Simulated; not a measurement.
# 1T-MgI₂ trilayer: valence photoemission at four photon energies

1T-MgI₂ trilayer, with a = 4.140 Å in the plane. An LDA calculation by the program (a plane-wave cutoff of 420 eV and 6 × 6 × 1 k-points). Each shell's density of states is weighted with its atomic cross section and its angular factor (unpolarised light, analyser at 90°) and broadened (Gaussian of 0.45 eV, Lorentzian of 0.05 eV growing by 0.03 eV per eV of depth). Atoms further below the surface count less.

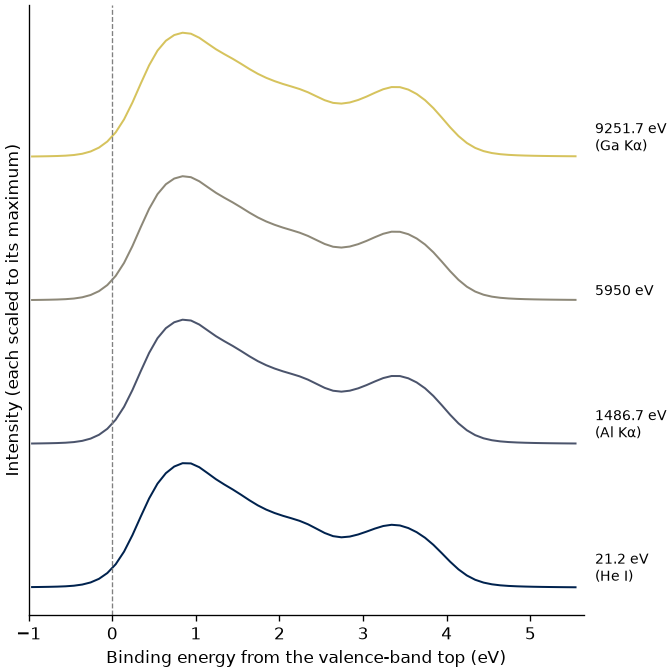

Shares of the plotted intensity:

| photon energy | I 5p (%) |
| --- | --- |
| 21.2 eV (He I) | 100 |
| 1486.7 eV (Al Kα) | 97 |
| 5950 eV | 97 |
| 9251.7 eV (Ga Kα) | 97 |

The strongest peak in the plot stays near 0.8 eV at every photon energy. Another strong line lies outside the plot: I 5s at 11.6 eV (with 1486.7, 5950 and 9251.7 eV photons).

Measured spectra hold satellites and a background too, and their peaks are shifted by self-energy effects. The run has no spin–orbit coupling, which matters for I.

Run time: 36 s on 4 threads of Arm Neoverse V1, shared host (SCF, states at listed k-points and DOS, LDA, MgI2, 9 atoms, k-mesh 6×6×1, cutoff 420 eV).
